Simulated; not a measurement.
**C6H16O4Ti: a spread of methods and bases**

How do the results and run time of C6H16O4Ti respond when the settings are drawn wide?

The runs use an electronic-structure code, Gaussian basis; the settings change from run to run.

**1. The relaxed structure**

The geometry comes from an earlier relaxation with PBE0-D4 in a triple-zeta def2 set; it is a stationary point, not always the lowest conformer.

SMILES `CC(C)[O][Ti]([OH])([OH])[O]C(C)C`, 27 atoms, charge 0, spin multiplicity 1.

Atoms are counted from 1 here; the program's logs count them from 0.

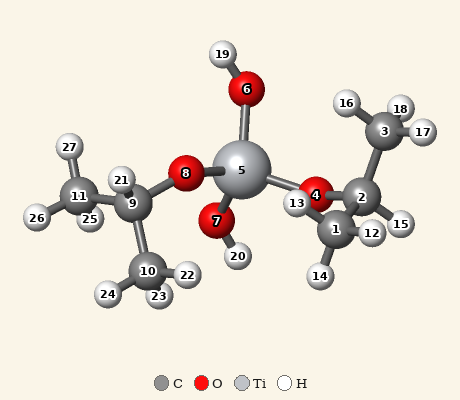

The geometry (carbon grey, oxygen red, titanium light grey, hydrogen white); atoms are numbered from 1 in the order of the file.

**2. PBE0/def2-SVPD**

This run has finite nuclei.

The input, in.yaml:

```yaml
crystal:
  periodic: [false, false, false]
  atoms:
    - {symbol: C, position_ang: [-0.125183, 1.044591, -2.426747]}
    - {symbol: C, position_ang: [-0.024942, 2.207561, -1.458811]}
    - {symbol: C, position_ang: [1.356211, 2.833413, -1.447012]}
    - {symbol: O, position_ang: [-0.368627, 1.786816, -0.164847]}
    - {symbol: Ti, position_ang: [-0.062371, 0.769703, 1.262076]}
    - {symbol: O, position_ang: [1.254264, 1.506996, 2.272917]}
    - {symbol: O, position_ang: [-1.594585, 0.620486, 2.222276]}
    - {symbol: O, position_ang: [0.464206, -0.850145, 0.747825]}
    - {symbol: C, position_ang: [0.140114, -2.216797, 0.662317]}
    - {symbol: C, position_ang: [-1.070251, -2.403359, -0.232038]}
    - {symbol: C, position_ang: [-0.078579, -2.782339, 2.052032]}
    - {symbol: H, position_ang: [0.094605, 1.371096, -3.445987]}
    - {symbol: H, position_ang: [0.587974, 0.263208, -2.150928]}
    - {symbol: H, position_ang: [-1.129591, 0.616982, -2.409719]}
    - {symbol: H, position_ang: [-0.757952, 2.973800, -1.746480]}
    - {symbol: H, position_ang: [2.108539, 2.084477, -1.184222]}
    - {symbol: H, position_ang: [1.603598, 3.240195, -2.430477]}
    - {symbol: H, position_ang: [1.404560, 3.639308, -0.713071]}
    - {symbol: H, position_ang: [2.081503, 1.107145, 2.541504]}
    - {symbol: H, position_ang: [-2.454229, 0.989634, 2.017854]}
    - {symbol: H, position_ang: [1.003030, -2.717058, 0.202153]}
    - {symbol: H, position_ang: [-0.891215, -1.969052, -1.217197]}
    - {symbol: H, position_ang: [-1.941774, -1.914201, 0.211709]}
    - {symbol: H, position_ang: [-1.297124, -3.464703, -0.357451]}
    - {symbol: H, position_ang: [-0.923143, -2.280934, 2.531898]}
    - {symbol: H, position_ang: [-0.289598, -3.853307, 2.003885]}
    - {symbol: H, position_ang: [0.808863, -2.633912, 2.670342]}
basis:
  gaussian: {orbitals: def2-SVPD, nuclear_model: gaussian}
hamiltonian: {xc: {name: PBE0}}
output: {forces: true}
```

Run with:

```sh
dft run in.yaml --threads 10 --pin off --events-out ev --progress --plain --max-ram 110592MiB --backend cuda --devices 0, --max-vram 75GiB
```

The log of the run, shortened:

```text
Functional definition: PBE0
  name "PBE0"
  cite "Adamo & Barone, J. Chem. Phys. 110, 6158 (1999) doi:10.1063/1.478522"
  cite "Perdew, Burke & Ernzerhof, Phys. Rev. Lett. 77, 3865 (1996) doi:10.1103/PhysRevLett.77.3865"
  parent pbe
[...]
3269 factors; their error is unknown
[...]
mean field -37758.13673883 eV, -1387.5859317677 hartree, gradient 6.0e-5 eV, S^2 0.000000; 0 other end points of the search recorded, 0 dependent functions left out
[...]
reference -37758.13680100 eV, -1387.5859340524 hartree; 53, 53 occupied and 321, 321 virtual orbitals, 3269 factors
Total energy: -37758.13680100 eV, -1387.5859340524 hartree
Atom 0 at    -0.125183     1.044591    -2.426747 Å, force    -0.026284     0.089198     0.055884 eV/Å
Atom 1 at    -0.024942     2.207561    -1.458811 Å, force     0.089376    -0.135665     0.123517 eV/Å
Atom 2 at     1.356211     2.833413    -1.447012 Å, force    -0.103482    -0.012659     0.004155 eV/Å
Atom 3 at    -0.368627     1.786816    -0.164847 Å, force    -0.007734    -0.002248     0.005430 eV/Å
Atom 4 at    -0.062371     0.769703     1.262076 Å, force     0.011876     0.020715     0.009262 eV/Å
Atom 5 at     1.254264     1.506996     2.272917 Å, force    -0.094621     0.000360    -0.043032 eV/Å
Atom 6 at    -1.594585     0.620486     2.222276 Å, force     0.095647    -0.011364    -0.001969 eV/Å
[...]
Atom 11 at     0.094605     1.371096    -3.445987 Å, force     0.046122     0.064913    -0.212431 eV/Å
Atom 12 at     0.587974     0.263208    -2.150928 Å, force     0.149967    -0.156418     0.048691 eV/Å
Atom 13 at    -1.129591     0.616982    -2.409719 Å, force    -0.209803    -0.085356     0.000038 eV/Å
Atom 14 at    -0.757952     2.973800    -1.746480 Å, force    -0.138283     0.142893    -0.049961 eV/Å
Atom 15 at     2.108539     2.084477    -1.184222 Å, force     0.156504    -0.148299     0.045047 eV/Å
Atom 16 at     1.603598     3.240195    -2.430477 Å, force     0.053282     0.086133    -0.204583 eV/Å
Atom 17 at     1.404560     3.639308    -0.713071 Å, force     0.006779     0.170923     0.150194 eV/Å
Atom 18 at     2.081503     1.107145     2.541504 Å, force     0.110309    -0.017800     0.052698 eV/Å
Atom 19 at    -2.454229     0.989634     2.017854 Å, force    -0.117760     0.029111     0.005294 eV/Å
Atom 20 at     1.003030    -2.717058     0.202153 Å, force     0.165320    -0.092325    -0.083881 eV/Å
Atom 21 at    -0.891215    -1.969052    -1.217197 Å, force     0.039123     0.084038    -0.204742 eV/Å
Atom 22 at    -1.941774    -1.914201     0.211709 Å, force    -0.179155     0.086485     0.087869 eV/Å
Atom 23 at    -1.297124    -3.464703    -0.357451 Å, force    -0.046812    -0.219111    -0.028371 eV/Å
Atom 24 at    -0.923143    -2.280934     2.531898 Å, force    -0.176458     0.094066     0.096345 eV/Å
Atom 25 at    -0.289598    -3.853307     2.003885 Å, force    -0.041562    -0.216995    -0.007447 eV/Å
Atom 26 at     0.808863    -2.633912     2.670342 Å, force     0.184291     0.023980     0.125343 eV/Å
Dipole moment:    -0.009929    -0.275672    -0.420288 e Å
```

Run time: 2.2 s. Hardware: 1 × H100 with 10 threads of AMD EPYC 7R13, shared host.

Largest force 0.228 eV/Å, dipole 2.41 D.

**3. r2SCAN/def2-TZVPP**

This run has charge +1, multiplicity 2, restricted open-shell orbitals, coordinates scaled by 0.92, the search for lower states set to off.

The input, in.yaml:

```yaml
crystal:
  periodic: [false, false, false]
  atoms:
    - {symbol: C, position_ang: [-0.115168, 0.961023, -2.232607]}
    - {symbol: C, position_ang: [-0.022947, 2.030956, -1.342106]}
    - {symbol: C, position_ang: [1.247714, 2.606740, -1.331251]}
    - {symbol: O, position_ang: [-0.339137, 1.643871, -0.151659]}
    - {symbol: Ti, position_ang: [-0.057381, 0.708127, 1.161110]}
    - {symbol: O, position_ang: [1.153923, 1.386437, 2.091084]}
    - {symbol: O, position_ang: [-1.467019, 0.570847, 2.044494]}
    - {symbol: O, position_ang: [0.427069, -0.782133, 0.687999]}
    - {symbol: C, position_ang: [0.128905, -2.039453, 0.609332]}
    - {symbol: C, position_ang: [-0.984631, -2.211090, -0.213475]}
    - {symbol: C, position_ang: [-0.072292, -2.559752, 1.887869]}
    - {symbol: H, position_ang: [0.087037, 1.261409, -3.170308]}
    - {symbol: H, position_ang: [0.540936, 0.242151, -1.978854]}
    - {symbol: H, position_ang: [-1.039223, 0.567623, -2.216941]}
    - {symbol: H, position_ang: [-0.697316, 2.735896, -1.606762]}
    - {symbol: H, position_ang: [1.939856, 1.917718, -1.089484]}
    - {symbol: H, position_ang: [1.475310, 2.980979, -2.236039]}
    - {symbol: H, position_ang: [1.292195, 3.348163, -0.656025]}
    - {symbol: H, position_ang: [1.914982, 1.018573, 2.338183]}
    - {symbol: H, position_ang: [-2.257891, 0.910464, 1.856426]}
    - {symbol: H, position_ang: [0.922788, -2.499694, 0.185980]}
    - {symbol: H, position_ang: [-0.819917, -1.811527, -1.119822]}
    - {symbol: H, position_ang: [-1.786432, -1.761065, 0.194772]}
    - {symbol: H, position_ang: [-1.193354, -3.187527, -0.328855]}
    - {symbol: H, position_ang: [-0.849292, -2.098459, 2.329346]}
    - {symbol: H, position_ang: [-0.266430, -3.545043, 1.843574]}
    - {symbol: H, position_ang: [0.744154, -2.423199, 2.456715]}
basis:
  gaussian: {orbitals: def2-TZVPP}
total_charge: 1
magnetization: {spin_polarized: false, initial_magnetization: 1}
hamiltonian: {xc: {name: r2SCAN}}
scf: {lower_state_search: off}
```

The command is unchanged.

The log of the run, shortened:

```text
Functional definition: r2SCAN
  name "r2SCAN"
  cite "Furness, Kaplan, Ning, Perdew & Sun, J. Phys. Chem. Lett. 11, 8208 (2020) doi:10.1021/acs.jpclett.0c02405"
  cite "Furness, Kaplan, Ning, Perdew & Sun, J. Phys. Chem. Lett. 11, 9248 (2020) doi:10.1021/acs.jpclett.0c03077"
  parent r2scan
[...]
3060 factors; their error is unknown
[...]
mean field -37775.44458454 eV, -1388.2219833658 hartree, gradient 2.5e-6 eV, S^2 0.750000; 0 other end points of the search recorded, 0 dependent functions left out
reference -37775.44460784 eV, -1388.2219842222 hartree; 53, 52 occupied and 545, 546 virtual orbitals, 3060 factors
Total energy: -37775.44460784 eV, -1388.2219842222 hartree
Checks for a lower state left out: stability, starts, cluster_reference, orbital_swaps, neighbouring_geometries, increment
```

Run time: 3.5 s. Hardware: 1 × H100 with 10 threads of AMD EPYC 7R13, shared host.

**4. B2PLYP/x2c-TZVPPall**

Options: a grid of angular degree 11, finite nuclei.

The input, in.yaml:

```yaml
crystal:
  periodic: [false, false, false]
  atoms:
    - {symbol: C, position_ang: [-0.125183, 1.044591, -2.426747]}
    - {symbol: C, position_ang: [-0.024942, 2.207561, -1.458811]}
    - {symbol: C, position_ang: [1.356211, 2.833413, -1.447012]}
    - {symbol: O, position_ang: [-0.368627, 1.786816, -0.164847]}
    - {symbol: Ti, position_ang: [-0.062371, 0.769703, 1.262076]}
    - {symbol: O, position_ang: [1.254264, 1.506996, 2.272917]}
    - {symbol: O, position_ang: [-1.594585, 0.620486, 2.222276]}
    - {symbol: O, position_ang: [0.464206, -0.850145, 0.747825]}
    - {symbol: C, position_ang: [0.140114, -2.216797, 0.662317]}
    - {symbol: C, position_ang: [-1.070251, -2.403359, -0.232038]}
    - {symbol: C, position_ang: [-0.078579, -2.782339, 2.052032]}
    - {symbol: H, position_ang: [0.094605, 1.371096, -3.445987]}
    - {symbol: H, position_ang: [0.587974, 0.263208, -2.150928]}
    - {symbol: H, position_ang: [-1.129591, 0.616982, -2.409719]}
    - {symbol: H, position_ang: [-0.757952, 2.973800, -1.746480]}
    - {symbol: H, position_ang: [2.108539, 2.084477, -1.184222]}
    - {symbol: H, position_ang: [1.603598, 3.240195, -2.430477]}
    - {symbol: H, position_ang: [1.404560, 3.639308, -0.713071]}
    - {symbol: H, position_ang: [2.081503, 1.107145, 2.541504]}
    - {symbol: H, position_ang: [-2.454229, 0.989634, 2.017854]}
    - {symbol: H, position_ang: [1.003030, -2.717058, 0.202153]}
    - {symbol: H, position_ang: [-0.891215, -1.969052, -1.217197]}
    - {symbol: H, position_ang: [-1.941774, -1.914201, 0.211709]}
    - {symbol: H, position_ang: [-1.297124, -3.464703, -0.357451]}
    - {symbol: H, position_ang: [-0.923143, -2.280934, 2.531898]}
    - {symbol: H, position_ang: [-0.289598, -3.853307, 2.003885]}
    - {symbol: H, position_ang: [0.808863, -2.633912, 2.670342]}
basis:
  gaussian: {orbitals: x2c-TZVPPall, final_grid: {core_spheres: 5, valence_spheres: 4, degree: 11}, nuclear_model: gaussian}
hamiltonian: {xc: {name: B2PLYP}}
```

The command is unchanged.

The log of the run, shortened:

```text
Functional definition: B2PLYP
  name "B2PLYP"
  cite "Grimme, J. Chem. Phys. 124, 034108 (2006) doi:10.1063/1.2148954"
  cite "Becke, Phys. Rev. A 38, 3098 (1988) doi:10.1103/PhysRevA.38.3098"
  cite "Lee, Yang & Parr, Phys. Rev. B 37, 785 (1988) doi:10.1103/PhysRevB.37.785"
[...]
3651 factors; integrals over basis functions are off by at most 1.1e-3 eV
[...]
mean field -37888.23654245 eV, -1392.3670113659 hartree, gradient 2.5e-6 eV, S^2 0.000000; 0 other end points of the search recorded, 0 dependent functions left out
15 core orbitals not correlated: weight in the atoms' cores, before any rotation towards them, 1.000 or more for the frozen orbitals, at most 0.000 for the correlated occupied ones
reference -37888.23670632 eV, -1392.3670173879 hartree; 38, 38 occupied and 545, 545 virtual orbitals, 3651 factors
second order -81.95152756 eV of doubles, -0.00000000 eV of singles
Total energy: -37910.36361876 eV, -1393.1801664219 hartree
Relativity: scalar
```

It took 3.8 s on 1 × H100 with 10 threads of AMD EPYC 7R13, shared host; peak host memory 3.7 GiB.

**5. wPBEh/def2-SVP**

This run has relativity set to none, high accuracy.

in.yaml, as its differences from that of step 4:

```diff
@@ -31,3 +31,4 @@
 basis:
-  gaussian: {orbitals: x2c-TZVPPall, final_grid: {core_spheres: 5, valence_spheres: 4, degree: 11}, nuclear_model: gaussian}
-hamiltonian: {xc: {name: B2PLYP}}
+  gaussian: {orbitals: def2-SVP}
+hamiltonian: {xc: {name: wPBEh}, pseudopotentials: {relativity: none}}
+accuracy: high
```

Run with:

```sh
dft run in.yaml --threads 10 --pin off --events-out ev --progress --plain --max-ram 110592MiB --backend cpu
```

The log of the run, shortened:

```text
Functional definition: wPBEh
  name "wPBEh"
  cite "Heyd, Scuseria & Ernzerhof, J. Chem. Phys. 118, 8207 (2003) doi:10.1063/1.1564060"
  cite "Krukau, Vydrov, Izmaylov & Scuseria, J. Chem. Phys. 125, 224106 (2006) doi:10.1063/1.2404663"
  cite "Heyd & Scuseria, J. Chem. Phys. 120, 7274 (2004) doi:10.1063/1.1668634"
  cite "Ernzerhof & Perdew, J. Chem. Phys. 109, 3313 (1998) doi:10.1063/1.476928"
  cite "Perdew, Burke & Ernzerhof, Phys. Rev. Lett. 77, 3865 (1996) doi:10.1103/PhysRevLett.77.3865"
  parent pbe
[...]
6336 factors; integrals over basis functions are off by at most 9.0e-8 eV
175 factors; integrals over basis functions are off by at most 2.2e-9 eV
[...]
mean field -37758.77379548 eV, -1387.6093431678 hartree, gradient 7.8e-8 eV, S^2 0.000000; 0 other end points of the search recorded, 0 dependent functions left out
reference -37758.77380459 eV, -1387.6093435027 hartree; 53, 53 occupied and 198, 198 virtual orbitals, 6336 factors
Total energy: -37758.77380459 eV, -1387.6093435027 hartree
```

It took 11 s on 10 threads of AMD EPYC 7R13, shared host; peak memory 2.8 GiB.

**6. r2SCAN/def2-mTZVP**

Options: unrestricted orbitals, atoms shaken by 0.08 Å, a point charge of 2.00 e beside it, the search for lower states set to light.

The input, in.yaml:

```yaml
crystal:
  periodic: [false, false, false]
  atoms:
    - {symbol: C, position_ang: [-0.097117, 1.071988, -2.499561]}
    - {symbol: C, position_ang: [-0.038183, 2.284072, -1.401974]}
    - {symbol: C, position_ang: [1.438918, 2.970698, -1.463616]}
    - {symbol: O, position_ang: [-0.382984, 1.951700, -0.093327]}
    - {symbol: Ti, position_ang: [-0.119965, 0.708130, 1.208253]}
    - {symbol: O, position_ang: [1.295757, 1.463127, 2.286599]}
    - {symbol: O, position_ang: [-1.634956, 0.626207, 2.264981]}
    - {symbol: O, position_ang: [0.593505, -0.786604, 0.691891]}
    - {symbol: C, position_ang: [0.019427, -2.306358, 0.748243]}
    - {symbol: C, position_ang: [-1.073575, -2.320775, -0.213950]}
    - {symbol: C, position_ang: [-0.125526, -2.945964, 1.959629]}
    - {symbol: H, position_ang: [0.093037, 1.465513, -3.315010]}
    - {symbol: H, position_ang: [0.563910, 0.173688, -2.109654]}
    - {symbol: H, position_ang: [-1.172596, 0.545927, -2.433483]}
    - {symbol: H, position_ang: [-0.770808, 3.061833, -1.763371]}
    - {symbol: H, position_ang: [2.088012, 2.076404, -1.177168]}
    - {symbol: H, position_ang: [1.505497, 3.137565, -2.463893]}
    - {symbol: H, position_ang: [1.333939, 3.501479, -0.733981]}
    - {symbol: H, position_ang: [2.046349, 1.048544, 2.582912]}
    - {symbol: H, position_ang: [-2.435804, 0.926910, 2.027237]}
    - {symbol: H, position_ang: [1.126690, -2.787872, 0.290614]}
    - {symbol: H, position_ang: [-0.978395, -2.006008, -1.249526]}
    - {symbol: H, position_ang: [-1.934666, -1.980459, 0.030363]}
    - {symbol: H, position_ang: [-1.310645, -3.632822, -0.402875]}
    - {symbol: H, position_ang: [-0.932659, -2.195857, 2.627669]}
    - {symbol: H, position_ang: [-0.342466, -3.729889, 2.060610]}
    - {symbol: H, position_ang: [0.760393, -2.344359, 2.547145]}
basis:
  gaussian: {orbitals: def2-mTZVP, point_charges: [{charge: 2.00, position_ang: [6.870, -0.628, -0.279]}]}
magnetization: {spin_polarized: true, initial_magnetization: 0}
hamiltonian: {xc: {name: r2SCAN}}
scf: {lower_state_search: light}
output: {forces: true}
```

Run with:

```sh
dft run in.yaml --threads 10 --pin off --events-out ev --progress --plain --max-ram 110592MiB --backend cuda --devices 0, --max-vram 75GiB
```

The log of the run, shortened:

```text
Functional definition: r2SCAN
  name "r2SCAN"
  cite "Furness, Kaplan, Ning, Perdew & Sun, J. Phys. Chem. Lett. 11, 8208 (2020) doi:10.1021/acs.jpclett.0c02405"
  cite "Furness, Kaplan, Ning, Perdew & Sun, J. Phys. Chem. Lett. 11, 9248 (2020) doi:10.1021/acs.jpclett.0c03077"
  parent r2scan
[...]
2758 factors; their error is unknown
[...]
mean field -37780.10311944 eV, -1388.3931813657 hartree, gradient 2.6e-5 eV, S^2 0.000000; 0 other end points of the search recorded, 0 dependent functions left out
[...]
reference -37780.10314503 eV, -1388.3931823062 hartree; 53, 53 occupied and 238, 238 virtual orbitals, 2758 factors
Total energy: -37780.10314503 eV, -1388.3931823062 hartree
Atom 0 at    -0.097117     1.071988    -2.499561 Å, force    -3.441247    -5.121225    11.470840 eV/Å
Atom 1 at    -0.038183     2.284072    -1.401974 Å, force     0.364874    -0.441798    -1.996990 eV/Å
[...]
Atom 17 at     1.333939     3.501479    -0.733981 Å, force    -0.083090     7.488437     7.527133 eV/Å
Atom 18 at     2.046349     1.048544     2.582912 Å, force     2.740684    -1.838607     1.199311 eV/Å
Atom 19 at    -2.435804     0.926910     2.027237 Å, force    -4.864922     1.873296    -1.332748 eV/Å
Atom 20 at     1.126690    -2.787872     0.290614 Å, force    -3.071582     0.905530     0.363281 eV/Å
Atom 21 at    -0.978395    -2.006008    -1.249526 Å, force     1.073156     0.249013    -0.012748 eV/Å
Atom 22 at    -1.934666    -1.980459     0.030363 Å, force    -5.774404     2.370041     2.694746 eV/Å
Atom 23 at    -1.310645    -3.632822    -0.402875 Å, force     0.513804     3.648417     0.612940 eV/Å
Atom 24 at    -0.932659    -2.195857     2.627669 Å, force     1.068603    -2.369814    -1.765201 eV/Å
Atom 25 at    -0.342466    -3.729889     2.060610 Å, force    -4.825834   -20.363576     2.505084 eV/Å
Atom 26 at     0.760393    -2.344359     2.547145 Å, force    -1.206000    -2.930631    -0.610448 eV/Å
Dipole moment:    -0.867108    -0.616256    -0.425824 e Å
```

Run time: 3 s. Hardware: 1 × H100 with 10 threads of AMD EPYC 7R13, shared host.

Largest force 26.694 eV/Å, dipole 5.50 D, ⟨S²⟩ 0.000.

**7. wB97X/def2-TZVP**

Set apart from the defaults: atoms shaken by 0.15 Å, relativity set to scalar.

The input, in.yaml:

```yaml
crystal:
  periodic: [false, false, false]
  atoms:
    - {symbol: C, position_ang: [0.006809, 0.890879, -2.586081]}
    - {symbol: C, position_ang: [-0.155574, 2.206028, -1.483716]}
    - {symbol: C, position_ang: [1.438779, 2.849246, -1.472044]}
    - {symbol: O, position_ang: [-0.381875, 1.715233, -0.280479]}
    - {symbol: Ti, position_ang: [-0.242831, 0.937521, 1.086119]}
    - {symbol: O, position_ang: [1.085755, 1.474168, 2.494575]}
    - {symbol: O, position_ang: [-1.853290, 0.571305, 2.357562]}
    - {symbol: O, position_ang: [0.390019, -0.807215, 0.513354]}
    - {symbol: C, position_ang: [0.151346, -2.268382, 0.660778]}
    - {symbol: C, position_ang: [-1.103735, -2.442360, -0.269466]}
    - {symbol: C, position_ang: [-0.054372, -2.964372, 2.000303]}
    - {symbol: H, position_ang: [0.067780, 1.360442, -3.639242]}
    - {symbol: H, position_ang: [0.366079, 0.206455, -2.163818]}
    - {symbol: H, position_ang: [-1.269354, 0.760242, -2.525256]}
    - {symbol: H, position_ang: [-0.733257, 3.006085, -1.784240]}
    - {symbol: H, position_ang: [1.974087, 1.951254, -1.440094]}
    - {symbol: H, position_ang: [1.429698, 3.224433, -2.463636]}
    - {symbol: H, position_ang: [1.606494, 3.767149, -0.674180]}
    - {symbol: H, position_ang: [2.047468, 1.176250, 2.724764]}
    - {symbol: H, position_ang: [-2.475034, 1.098830, 2.271360]}
    - {symbol: H, position_ang: [0.907496, -2.534148, 0.478622]}
    - {symbol: H, position_ang: [-0.746681, -2.099338, -1.296994]}
    - {symbol: H, position_ang: [-1.950105, -2.224755, 0.482697]}
    - {symbol: H, position_ang: [-1.312197, -3.464705, -0.323112]}
    - {symbol: H, position_ang: [-0.985746, -2.188593, 2.440708]}
    - {symbol: H, position_ang: [-0.447227, -4.075948, 1.926527]}
    - {symbol: H, position_ang: [0.552443, -2.510856, 2.835266]}
basis:
  gaussian: {orbitals: def2-TZVP}
hamiltonian: {xc: {name: wB97X}, pseudopotentials: {relativity: scalar}}
```

Launched as before.

The log of the run, shortened:

```text
Functional definition: wB97X
  name "wB97X"
  cite "Chai & Head-Gordon, J. Chem. Phys. 128, 084106 (2008) doi:10.1063/1.2834918"
  cite "Becke, J. Chem. Phys. 107, 8554 (1997) doi:10.1063/1.475007"
[...]
  # The coefficients of nought are those of the uniform gas.
[...]
      + exact_x_lr(omega)
[...]
      + integral(e_c_pw_opposite_spin*poly(b97_u_opposite, 1, cos1, cos2, cos3, cos4))
2839 factors; their error is unknown
766 factors; integrals over basis functions are off by at most 8.6e-6 eV
[...]
mean field -37891.51027325 eV, -1392.4873187537 hartree, gradient 6.5e-5 eV, S^2 0.000000; 0 other end points of the search recorded, 0 dependent functions left out
reference -37891.51021567 eV, -1392.4873166377 hartree; 53, 53 occupied and 398, 398 virtual orbitals, 2839 factors
Total energy: -37891.51021567 eV, -1392.4873166377 hartree
Relativity: scalar
```

It took 3.1 s on 1 × H100 with 10 threads of AMD EPYC 7R13, shared host.

(Part 1 of 2 ends here.)
